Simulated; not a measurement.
## Geometry relaxation, with input and output: TaSiCN (part 1 of 3)

TaSiCN (interface cell, 16 atoms in the cell), computed with DFT PBEsol, scalar-relativistic, plane waves, PAW, no spin polarisation.

The structure derives from an entry of the Crystallography Open Database. It belongs to a series of runs on one base structure; here: film shifted by (0, 0) in the plane. Figures and captions count atoms from 1; the log counts them from 0 in places.

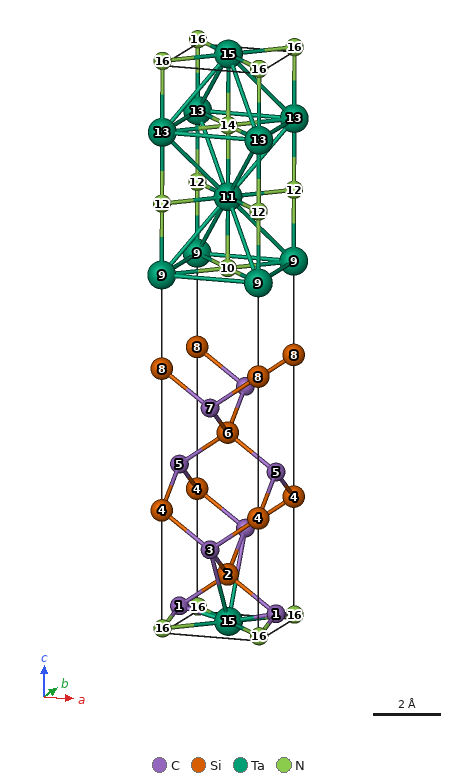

Fig. 1: The starting structure (ball-and-stick view of the cell of the calculation, seen slightly off an axis; atoms are numbered from 1 in the order of the input). An atom can appear more than once, as a periodic image.

**Summary**

| quantity | value |
| --- | --- |
| outcome | converged |
| electrons treated | 104 |
| free energy | −44219.5041 eV |
| Fermi energy | 15.296 eV |
| gap on the k-point mesh | none (metallic) |
| final volume | 174.21 Å³ |
| largest force (length of the vector) at the end | 0.016 eV/Å |
| hardware | 2 threads of Arm Neoverse V2, 24 GiB of memory available, shared host |
| wall time | 25 min (CPU time 50 min) |
| peak memory | 1.3 GiB |

**Remarks**

Spin–orbit coupling is left out, which matters for Ta.

**Input**
```yaml
crystal:
  lattice:
    - [3.0806203107, 0.0, 0.0]
    - [0.0, 3.0806203107, 0.0]
    - [0.0, 0.0, 17.4387712386]
  atoms:
    - { symbol: C, position: [0.0, 0.5, 0.0286717449] }
    - { symbol: Si, position: [-0.5, -0.5, 0.0911281956] }
    - { symbol: C, position: [-0.5, 0.0, 0.1535846463] }
    - { symbol: Si, position: [-1.0, -1.0, 0.216041097] }
    - { symbol: C, position: [-1.0, -0.5, 0.2784975476] }
    - { symbol: Si, position: [-1.5, -1.5, 0.3409539983] }
    - { symbol: C, position: [-1.5, -1.0, 0.403410449] }
    - { symbol: Si, position: [-2.0, -2.0, 0.4658668997] }
    - { symbol: Ta, position: [-2.0, -2.0, 0.6310161502] }
    - { symbol: "N", position: [-2.5, -2.5, 0.6310161502] }
    - { symbol: Ta, position: [-2.4980262901, -2.4980262901, 0.7566867963] }
    - { symbol: "N", position: [-2.9980262901, -2.9980262901, 0.7566867963] }
    - { symbol: Ta, position: [-2.9960525802, -2.9960525802, 0.8823574425] }
    - { symbol: "N", position: [-3.4960525802, -3.4960525802, 0.8823574425] }
    - { symbol: Ta, position: [-3.4940788703, -3.4940788703, 1.0080280886] }
    - { symbol: "N", position: [-3.9940788703, -3.9940788703, 1.0080280886] }
basis:
  ecutwfc: 420
kpoints:
  mp_grid: { grid: [11, 11, 2] }
hamiltonian:
  xc: pbesol
scf:
  occupations: { method: gaussian, width: 0.1 }
output:
  forces: true
  stress: true
  eigenvalues: true
  populations: true
  write_density: true
  write_potential: true
  elf: true
  volumetric_format: npy
relax:
  adjacent_minimum: "off"
  f_tol: 0.02
  max_steps: 70
  cell: { fix: [a, b, gamma, alpha, beta], stress_tol: 0.15 }
```

Launched with:
```bash
dft run input.yaml --threads 2 --pin off --max-ram 5120MiB --backend cpu --events-out ev --progress --plain --runs-dir out
```

**Output**
```
Engine: dft, aarch64-unknown-linux-gnu
Pseudopotentials: kind: paw
Pseudopotential: C, paw, valence charge 4, recommended cutoff 420 eV (normal), C.paw
Pseudopotential: Si, paw, valence charge 4, recommended cutoff 420 eV (normal), Si.paw
Pseudopotential: Ta, paw, valence charge 13, recommended cutoff 420 eV (normal), Ta.paw
Pseudopotential: N, paw, valence charge 5, recommended cutoff 420 eV (normal), N.paw
Functional definition: PBEsol
  exchange = pbesol_x
  correlation = pbesol_c
Crystal: 16 atoms, lattice volume = 165.498 Å³
Basis set: ecut = 420 eV, 3243 PW (Γ), exchange–correlation on 48×48×240 points (8 copies of the dense FFT grid, shifted against one another)
Bands: 68, of which v1, the nominal top of the filled ones, is band 52 counted from 1 (51 counted from 0)
Symmetry: 1 space group operations
Space group: P1 (ITA 1), of the structure as read, at distance tolerance 5.5e-5 Å
k-points: 122 of 242 (time reversal used)
Non-local potential: C, projectors of the file, l = 0: 2, l = 1: 2, l = 2: 1
Non-local potential: Si, projectors of the file, l = 0: 2, l = 1: 2, l = 2: 2
Non-local potential: Ta, projectors of the file, l = 0: 3, l = 1: 2, l = 2: 2, l = 3: 1
Non-local potential: N, projectors of the file, l = 0: 2, l = 1: 2, l = 2: 1
PAW form: soft (Blöchl's): semilocal exchange-correlation on the pseudo side does not see the compensation charge
PAW frozen core: C, regenerated for the run's functional, and the local potential with it (the file was generated under x = pbe(κ = 0.804, μ = 0.2195149727645171), c = pbe(β = 0.06672455060314922))
PAW frozen core: Si, regenerated for the run's functional, and the local potential with it (the file was generated under x = pbe(κ = 0.804, μ = 0.2195149727645171), c = pbe(β = 0.06672455060314922))
PAW frozen core: Ta, regenerated for the run's functional, and the local potential with it (the file was generated under x = pbe(κ = 0.804, μ = 0.2195149727645171), c = pbe(β = 0.06672455060314922))
PAW frozen core: N, regenerated for the run's functional, and the local potential with it (the file was generated under x = pbe(κ = 0.804, μ = 0.2195149727645171), c = pbe(β = 0.06672455060314922))
PAW one-centre angular grid: C, 110 points (default); XC on 64 Gauss nodes
PAW one-centre angular grid: Si, 110 points (default); XC on 64 Gauss nodes
PAW one-centre angular grid: Ta, 590 points (default); XC on 64 Gauss nodes
PAW one-centre angular grid: N, 110 points (default); XC on 64 Gauss nodes
Initial density: superposition of atomic densities (neutral atoms: chi_scale 0, normalization atom), corrected by the library's trained network
Initial wavefunctions: pseudopotential atomic-orbital guess
Functional: x = pbesol(κ = 0.804, μ = 0.12345679012345678), c = pbesol(β = 0.046)
SCF iter   1: F=—  HF=-44184.632378 eV  |F-HF|=—  |Δ(HF+E_count)|=         —  Δρ=3.96e-2  dr2=2.95e1  ethr=1.77e-3  ⟨swp⟩=7.3  Hψ=38627  notcnv=0  defer=99
preconditioner: auto → Kerker (q_TF=auto, 2.525 Å⁻¹)  [metal: Δε(μ)=0.012 eV  Ē_g=10.183 eV  σ=0.100 eV  W_gap=0.07  n_scr=50 (ndim 8)  ℏωp=24.5 eV  f_vac=0.001  D(μ)=5.08/eV (n_scr^D=40)]
SCF iter   2: F=—  HF=-44183.844040 eV  |F-HF|=—  |Δ(HF+E_count)|=   7.88e-1  Δρ=2.14e-2  dr2=1.17e1  ethr=1.77e-3  ⟨swp⟩=2.1  Hψ=13716  notcnv=0  defer=386
SCF iter   3: F=—  HF=-44183.434644 eV  |F-HF|=—  |Δ(HF+E_count)|=   4.09e-1  Δρ=4.53e-3  dr2=6.51e-1  ethr=1.77e-3  ⟨swp⟩=2.5  Hψ=13092  notcnv=0  defer=477
SCF iter   4: F=—  HF=-44183.408974 eV  |F-HF|=—  |Δ(HF+E_count)|=   2.57e-2  Δρ=1.71e-3  dr2=9.79e-2  ethr=6.26e-4  ⟨swp⟩=1.5  Hψ=9278  notcnv=0  defer=845
SCF iter   5: F=—  HF=-44183.403551 eV  |F-HF|=—  |Δ(HF+E_count)|=   5.42e-3  Δρ=6.44e-4  dr2=1.25e-2  ethr=9.42e-5  ⟨swp⟩=1.0  Hψ=7394  notcnv=0  defer=845
SCF iter   6: F=—  HF=-44183.402764 eV  |F-HF|=—  |Δ(HF+E_count)|=   7.87e-4  Δρ=3.01e-4  dr2=9.25e-4  ethr=1.21e-5  ⟨swp⟩=2.0  Hψ=8805  notcnv=0  defer=845
SCF iter   7: F=—  HF=-44183.402674 eV  |F-HF|=—  |Δ(HF+E_count)|=   8.93e-5  Δρ=1.04e-4  dr2=9.06e-5  ethr=8.90e-7  ⟨swp⟩=2.1  Hψ=10926  notcnv=0  defer=845
SCF iter   8: F=—  HF=-44183.402873 eV  |F-HF|=—  |Δ(HF+E_count)|=   1.99e-4  Δρ=2.57e-5  dr2=6.57e-6  ethr=8.71e-8  ⟨swp⟩=2.1  Hψ=9898  notcnv=0  defer=850
SCF iter   9: F=—  HF=-44183.402873 eV  |F-HF|=—  |Δ(HF+E_count)|=   4.08e-7  Δρ=7.57e-6  dr2=9.05e-7  ethr=6.32e-9  ⟨swp⟩=2.0  Hψ=9687  notcnv=0  defer=854
SCF iter  10: F=—  HF=-44183.402873 eV  |F-HF|=—  |Δ(HF+E_count)|=   3.96e-8  Δρ=2.98e-6  dr2=2.53e-7  ethr=8.70e-10  ⟨swp⟩=1.5  Hψ=7957  notcnv=0  defer=854
SCF iter  11: F=-44183.402873 eV  HF=-44183.402873 eV  |F-HF|=6.32e-8  |Δ(HF+E_count)|=   1.40e-8  Δρ=1.44e-6  dr2=6.48e-8  ethr=9.62e-11  ⟨swp⟩=19.6  Hψ=63810  notcnv=0
SCF 1 converged in 11 iterations: F = -44183.402873 eV  dr2 = 6.48e-8
  greatest PAW one-centre occupation: 1.010 electrons in one spin orbital (limit 2), on the Ta atom at site 14 (counted from 0), in its partial waves of l = 1
relax step   1: F+E_penalty+E_count = -44183.40287296 eV  Δ(F+E_penalty+E_count) = +0.000e0 eV  max|allowed force component| = 8.756e1 eV/Å  Δτ_max = 0.0000 Å  P = +65.107 GPa  Ω = 165.498 Å³  fix = [a, b, alpha, beta, gamma]  reactions: a +69.218, b +10.316 GPa; alpha +1.427, beta +0.125, gamma +0.023 GPa/rad  (11 SCF iters, dr2 threshold 1.00e-7 eV, accepted)
Crystal: 16 atoms, lattice volume = 168.819 Å³
Basis set: ecut = 420 eV, 3323 PW (Γ), exchange–correlation on 48×48×240 points (8 copies of the dense FFT grid, shifted against one another)
Initial density: handed on by an earlier stage of this run
Initial wavefunctions: those handed on with the density
SCF iter   1: F=—  HF=-44205.877543 eV  |F-HF|=—  |Δ(HF+E_count)|=         —  Δρ=4.67e-2  dr2=3.24e1  ethr=3.10e-3  ⟨swp⟩=9.1  Hψ=39693  notcnv=0  defer=132
preconditioner: auto → Kerker (q_TF=auto, 2.517 Å⁻¹)  [metal: Δε(μ)=0.002 eV  Ē_g=10.213 eV  σ=0.100 eV  W_gap=0.01  n_scr=50 (ndim 8)  ℏωp=24.3 eV  f_vac=0.001  D(μ)=5.34/eV (n_scr^D=40)]
SCF iter   2: F=—  HF=-44204.812827 eV  |F-HF|=—  |Δ(HF+E_count)|=    1.06e0  Δρ=2.56e-2  dr2=1.39e1  ethr=3.10e-3  ⟨swp⟩=2.1  Hψ=10572  notcnv=0  defer=579
SCF iter   3: F=—  HF=-44204.234095 eV  |F-HF|=—  |Δ(HF+E_count)|=   5.79e-1  Δρ=6.66e-3  dr2=6.08e-1  ethr=3.10e-3  ⟨swp⟩=3.0  Hψ=14552  notcnv=0  defer=621
SCF iter   4: F=—  HF=-44204.203188 eV  |F-HF|=—  |Δ(HF+E_count)|=   3.09e-2  Δρ=2.40e-3  dr2=4.91e-2  ethr=5.85e-4  ⟨swp⟩=1.8  Hψ=9679  notcnv=0  defer=912
SCF iter   5: F=—  HF=-44204.199417 eV  |F-HF|=—  |Δ(HF+E_count)|=   3.77e-3  Δρ=7.81e-4  dr2=1.33e-2  ethr=4.72e-5  ⟨swp⟩=2.0  Hψ=10715  notcnv=0  defer=912
SCF iter   6: F=—  HF=-44204.198542 eV  |F-HF|=—  |Δ(HF+E_count)|=   8.75e-4  Δρ=3.10e-4  dr2=2.87e-3  ethr=1.28e-5  ⟨swp⟩=1.2  Hψ=7366  notcnv=0  defer=912
SCF iter   7: F=—  HF=-44204.198314 eV  |F-HF|=—  |Δ(HF+E_count)|=   2.28e-4  Δρ=1.20e-4  dr2=1.94e-4  ethr=2.76e-6  ⟨swp⟩=2.0  Hψ=8542  notcnv=0  defer=912
SCF iter   8: F=—  HF=-44204.198362 eV  |F-HF|=—  |Δ(HF+E_count)|=   4.83e-5  Δρ=4.44e-5  dr2=2.93e-5  ethr=1.87e-7  ⟨swp⟩=2.0  Hψ=9973  notcnv=0  defer=913
SCF iter   9: F=—  HF=-44204.198359 eV  |F-HF|=—  |Δ(HF+E_count)|=   2.84e-6  Δρ=1.97e-5  dr2=7.82e-6  ethr=2.82e-8  ⟨swp⟩=2.0  Hψ=9408  notcnv=0  defer=913
SCF iter  10: F=—  HF=-44204.198359 eV  |F-HF|=—  |Δ(HF+E_count)|=   4.57e-7  Δρ=8.54e-6  dr2=3.01e-6  ethr=7.52e-9  ⟨swp⟩=1.8  Hψ=8126  notcnv=0  defer=913
SCF iter  11: F=-44204.198358 eV  HF=-44204.198359 eV  |F-HF|=5.10e-7  |Δ(HF+E_count)|=   1.81e-7  Δρ=4.03e-6  dr2=5.28e-7  ethr=1.54e-9  ⟨swp⟩=20.8  Hψ=70901  notcnv=0
SCF 2 converged in 11 iterations: F = -44204.198358 eV  dr2 = 5.28e-7
  greatest PAW one-centre occupation: 1.000 electrons in one spin orbital (limit 2), on the Ta atom at site 14 (counted from 0), in its partial waves of l = 0
relax step   2: F+E_penalty+E_count = -44204.19835830 eV  Δ(F+E_penalty+E_count) = -2.080e1 eV  max|allowed force component| = 3.069e1 eV/Å  Δτ_max = 0.1987 Å  P = +35.592 GPa  Ω = 168.819 Å³  energy of the carried Pulay correction = -8.843e-3 eV  fix = [a, b, alpha, beta, gamma]  reactions: a +47.205, b +10.515 GPa; alpha +0.847, beta -0.368, gamma +0.018 GPa/rad  (11 SCF iters, dr2 threshold 1.60e-6 eV, accepted)
[... from here on the SCF iterations and repeated set-up lines of each step are left out, up to the last step ...]
SCF 3 converged in 10 iterations: F = -44211.699910 eV  dr2 = 8.71e-7
relax step   3: F+E_penalty+E_count = -44211.69990982 eV  Δ(F+E_penalty+E_count) = -7.502e0 eV  max|allowed force component| = 1.700e1 eV/Å  Δτ_max = 0.1953 Å  P = +16.166 GPa  Ω = 172.087 Å³  energy of the carried Pulay correction = -1.737e-2 eV  fix = [a, b, alpha, beta, gamma]  reactions: a +23.301, b +4.973 GPa; alpha +1.009, beta -0.010, gamma -0.002 GPa/rad  (10 SCF iters, dr2 threshold 1.60e-6 eV, accepted)
SCF 4 converged in 11 iterations: F = -44214.635255 eV  dr2 = 8.06e-7
relax step   4: F+E_penalty+E_count = -44214.63525540 eV  Δ(F+E_penalty+E_count) = -2.935e0 eV  max|allowed force component| = 1.228e1 eV/Å  Δτ_max = 0.2000 Å  P = +7.838 GPa  Ω = 173.795 Å³  energy of the carried Pulay correction = -2.177e-2 eV  fix = [a, b, alpha, beta, gamma]  reactions: a +7.599, b +2.432 GPa; alpha +3.524, beta -0.049, gamma +0.002 GPa/rad  (11 SCF iters, dr2 threshold 1.60e-6 eV, accepted)
SCF 5 converged in 10 iterations: F = -44217.478155 eV  dr2 = 5.28e-7
relax step   5: F+E_penalty+E_count = -44217.47815479 eV  Δ(F+E_penalty+E_count) = -2.843e0 eV  max|allowed force component| = 4.632e0 eV/Å  Δτ_max = 0.1944 Å  P = -0.036 GPa  Ω = 175.208 Å³  energy of the carried Pulay correction = -2.537e-2 eV  fix = [a, b, alpha, beta, gamma]  reactions: a -4.842, b -0.798 GPa; alpha +6.277, beta -0.074, gamma +0.008 GPa/rad  (10 SCF iters, dr2 threshold 1.60e-6 eV, accepted)
SCF 6 converged in 10 iterations: F = -44218.693687 eV  dr2 = 5.95e-7
relax step   6: F+E_penalty+E_count = -44218.69368744 eV  Δ(F+E_penalty+E_count) = -1.216e0 eV  max|allowed force component| = 3.433e0 eV/Å  Δτ_max = 0.2000 Å  P = -0.408 GPa  Ω = 174.005 Å³  energy of the carried Pulay correction = -2.230e-2 eV  fix = [a, b, alpha, beta, gamma]  reactions: a -5.637, b -0.336 GPa; alpha +5.424, beta -0.035, gamma +0.013 GPa/rad  (10 SCF iters, dr2 threshold 1.60e-6 eV, accepted)
SCF 7 converged in 10 iterations: F = -44219.093347 eV  dr2 = 1.33e-7
relax step   7: F+E_penalty+E_count = -44219.09334707 eV  Δ(F+E_penalty+E_count) = -3.997e-1 eV  max|allowed force component| = 2.885e0 eV/Å  Δτ_max = 0.1934 Å  P = -0.293 GPa  Ω = 173.552 Å³  energy of the carried Pulay correction = -2.114e-2 eV  fix = [a, b, alpha, beta, gamma]  reactions: a -5.153, b +0.112 GPa; alpha +2.436, beta -0.008, gamma -0.006 GPa/rad  (10 SCF iters, dr2 threshold 1.60e-6 eV, accepted)
SCF 8 converged in 11 iterations: F = -44219.268978 eV  dr2 = 2.75e-7
relax step   8: F+E_penalty+E_count = -44219.26897751 eV  Δ(F+E_penalty+E_count) = -1.756e-1 eV  max|allowed force component| = 1.590e0 eV/Å  Δτ_max = 0.2000 Å  P = -3.993 GPa  Ω = 175.628 Å³  energy of the carried Pulay correction = -2.643e-2 eV  fix = [a, b, alpha, beta, gamma]  reactions: a -6.556, b -4.045 GPa; alpha +2.207, beta -0.006, gamma +0.019 GPa/rad  (11 SCF iters, dr2 threshold 1.60e-6 eV, accepted)
SCF 9 converged in 11 iterations: F = -44219.374678 eV  dr2 = 3.19e-7
relax step   9: F+E_penalty+E_count = -44219.37467760 eV  Δ(F+E_penalty+E_count) = -1.057e-1 eV  max|allowed force component| = 8.090e-1 eV/Å  Δτ_max = 0.2000 Å  P = -4.090 GPa  Ω = 174.250 Å³  energy of the carried Pulay correction = -2.293e-2 eV  fix = [a, b, alpha, beta, gamma]  reactions: a -7.723, b -4.141 GPa; alpha +1.344, beta -0.011, gamma +0.001 GPa/rad  (11 SCF iters, dr2 threshold 1.60e-6 eV, accepted)
SCF 10 converged in 10 iterations: F = -44219.463405 eV  dr2 = 1.39e-6
relax step  10: F+E_penalty+E_count = -44219.46340479 eV  Δ(F+E_penalty+E_count) = -8.873e-2 eV  max|allowed force component| = 1.502e-1 eV/Å  Δτ_max = 0.0709 Å  P = -3.847 GPa  Ω = 174.325 Å³  energy of the carried Pulay correction = -2.312e-2 eV  fix = [a, b, alpha, beta, gamma]  reactions: a -7.083, b -3.953 GPa; alpha +1.277, beta -0.004, gamma -0.006 GPa/rad  (10 SCF iters, dr2 threshold 1.60e-6 eV, accepted)
SCF 11 converged in 8 iterations: F = -44219.467954 eV  dr2 = 9.37e-7
relax step  11: F+E_penalty+E_count = -44219.46795434 eV  Δ(F+E_penalty+E_count) = -4.550e-3 eV  max|allowed force component| = 1.386e-1 eV/Å  Δτ_max = 0.0555 Å  P = -2.918 GPa  Ω = 173.905 Å³  energy of the carried Pulay correction = -2.205e-2 eV  fix = [a, b, alpha, beta, gamma]  reactions: a -6.260, b -2.921 GPa; alpha +1.159, beta +0.001, gamma +0.004 GPa/rad  (8 SCF iters, dr2 threshold 1.41e-6 eV, accepted)
SCF 12 converged in 7 iterations: F = -44219.470893 eV  dr2 = 1.06e-6
relax step  12: F+E_penalty+E_count = -44219.47089343 eV  Δ(F+E_penalty+E_count) = -2.939e-3 eV  max|allowed force component| = 3.864e-2 eV/Å  Δτ_max = 0.0220 Å  P = -3.254 GPa  Ω = 174.083 Å³  energy of the carried Pulay correction = -2.250e-2 eV  fix = [a, b, alpha, beta, gamma]  reactions: a -6.593, b -3.214 GPa; alpha +1.277, beta -0.002, gamma -0.002 GPa/rad  (7 SCF iters, dr2 threshold 1.20e-6 eV, accepted)
SCF 13 converged in 9 iterations: F = -44219.471225 eV  dr2 = 5.80e-8
relax step  13: F+E_penalty+E_count = -44219.47122543 eV  Δ(F+E_penalty+E_count) = -3.320e-4 eV  max|allowed force component| = 2.206e-2 eV/Å  Δτ_max = 0.0055 Å  P = -3.303 GPa  Ω = 174.080 Å³  energy of the carried Pulay correction = -2.249e-2 eV  fix = [a, b, alpha, beta, gamma]  reactions: a -6.651, b -3.261 GPa; alpha +1.322, beta -0.002, gamma -0.001 GPa/rad  (9 SCF iters, dr2 threshold 9.33e-8 eV, accepted)
SCF 14 converged in 10 iterations: F = -44219.471593 eV  dr2 = 4.95e-9
relax step  14: F+E_penalty+E_count = -44219.47159334 eV  Δ(F+E_penalty+E_count) = -3.679e-4 eV  max|allowed force component| = 1.428e-2 eV/Å  Δτ_max = 0.0111 Å  P = -3.322 GPa  Ω = 174.051 Å³  energy of the carried Pulay correction = -2.242e-2 eV  fix = [a, b, alpha, beta, gamma]  reactions: a -6.680, b -3.242 GPa; alpha +1.342, beta -0.001, gamma -0.001 GPa/rad  (10 SCF iters, dr2 threshold 3.04e-8 eV, accepted)
SCF 15 converged in 7 iterations: F = -44219.503845 eV  dr2 = 5.41e-10
relax step  15: F+E_penalty+E_count = -44219.50384463 eV  Δ(F+E_penalty+E_count) = -3.225e-2 eV  max|allowed force component| = 1.487e-2 eV/Å  Δτ_max = 0.0000 Å  P = -3.092 GPa  Ω = 174.051 Å³  fix = [a, b, alpha, beta, gamma]  reactions: a -6.555, b -3.127 GPa; alpha +1.361, beta -0.001, gamma -0.001 GPa/rad  stress off target by 4.05e-1 GPa on what of the cell is left free  SCF on the basis re-selected at this cell (its energy is not comparable with the rows above)  (7 SCF iters)
SCF 16 converged in 7 iterations: F = -44219.503724 eV  dr2 = 2.50e-7
relax step  16: F+E_penalty+E_count = -44219.50372410 eV  Δ(F+E_penalty+E_count) = +1.205e-4 eV  max|allowed force component| = 1.620e-2 eV/Å  Δτ_max = 0.0082 Å  P = -3.304 GPa  Ω = 174.206 Å³  energy of the carried Pulay correction = -3.575e-4 eV  fix = [a, b, alpha, beta, gamma]  reactions: a -6.646, b -3.204 GPa; alpha +1.368, beta -0.002, gamma -0.000 GPa/rad  (7 SCF iters, dr2 threshold 4.10e-7 eV, accepted)
iter 1 solved again at ethr=2.78e-6 eV; its pass at ethr=3.10e-3 eV (dr2=2.89e-3 eV) is discarded
SCF iter   1: F=—  HF=-44219.504151 eV  |F-HF|=—  |Δ(HF+E_count)|=         —  Δρ=3.40e-5  dr2=3.95e-7  ethr=2.78e-6  ⟨swp⟩=2.8  Hψ=54332  notcnv=0
eigensolver tolerance schedule: the retry pair's looser diagonalisation over-reported the residual by 7319.43 of it (diagonalisation noise at an unbounded share of the residual, at the tolerance the schedule requests for it); recorded, not acted on — ethr = c·dr2/N_el stays at c = 1.0e-1
preconditioner: auto → Kerker (q_TF=auto, 2.504 Å⁻¹)  [metal: Δε(μ)=0.002 eV  Ē_g=10.013 eV  σ=0.100 eV  W_gap=0.01  n_scr=50 (ndim 8)  ℏωp=23.9 eV  f_vac=0.000  D(μ)=4.10/eV (n_scr^D=16)]
SCF iter   2: F=—  HF=-44219.504112 eV  |F-HF|=—  |Δ(HF+E_count)|=   3.84e-5  Δρ=1.79e-5  dr2=2.60e-7  ethr=3.80e-10  ⟨swp⟩=3.9  Hψ=19439  notcnv=0
SCF iter   3: F=—  HF=-44219.504113 eV  |F-HF|=—  |Δ(HF+E_count)|=   4.11e-7  Δρ=1.06e-5  dr2=1.65e-7  ethr=2.50e-10  ⟨swp⟩=1.0  Hψ=8296  notcnv=0
SCF iter   4: F=—  HF=-44219.504113 eV  |F-HF|=—  |Δ(HF+E_count)|=   2.14e-7  Δρ=2.64e-6  dr2=6.04e-8  ethr=1.58e-10  ⟨swp⟩=2.1  Hψ=9687  notcnv=0
SCF iter   5: F=—  HF=-44219.504113 eV  |F-HF|=—  |Δ(HF+E_count)|=  4.66e-10  Δρ=8.66e-7  dr2=1.13e-8  ethr=5.80e-11  ⟨swp⟩=2.0  Hψ=9207  notcnv=0
SCF iter   6: F=—  HF=-44219.504113 eV  |F-HF|=—  |Δ(HF+E_count)|=  1.60e-10  Δρ=3.08e-7  dr2=4.07e-9  ethr=1.08e-11  ⟨swp⟩=1.0  Hψ=8298  notcnv=0
SCF iter   7: F=-44219.504113 eV  HF=-44219.504113 eV  |F-HF|=5.82e-10  |Δ(HF+E_count)|=  1.82e-10  Δρ=2.90e-7  dr2=5.93e-10  ethr=1.38e-12  ⟨swp⟩=7.3  Hψ=42527  notcnv=0
SCF 17 converged in 7 iterations: F = -44219.504113 eV  dr2 = 5.93e-10
relax step  17: F+E_penalty+E_count = -44219.50411283 eV  Δ(F+E_penalty+E_count) = -3.887e-4 eV  max|allowed force component| = 1.612e-2 eV/Å  Δτ_max = 0.0000 Å  P = -3.302 GPa  Ω = 174.206 Å³  fix = [a, b, alpha, beta, gamma]  reactions: a -6.646, b -3.204 GPa; alpha +1.367, beta -0.002, gamma -0.000 GPa/rad  stress off target by 5.76e-2 GPa on what of the cell is left free  SCF on the basis re-selected at this cell (its energy is not comparable with the rows above)  (7 SCF iters)
```

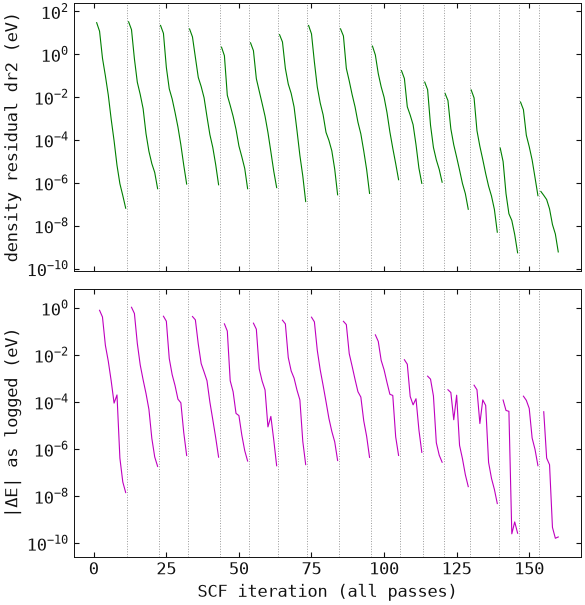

Fig. 2: Convergence of the self-consistent field: density residual dr2 and size of the energy change against the SCF iteration. The dotted lines part the SCF passes of the relaxation: geometry steps, rejected trials and re-solves on a re-selected basis. The 17 passes take 7 to 11 iterations each, 160 in all.
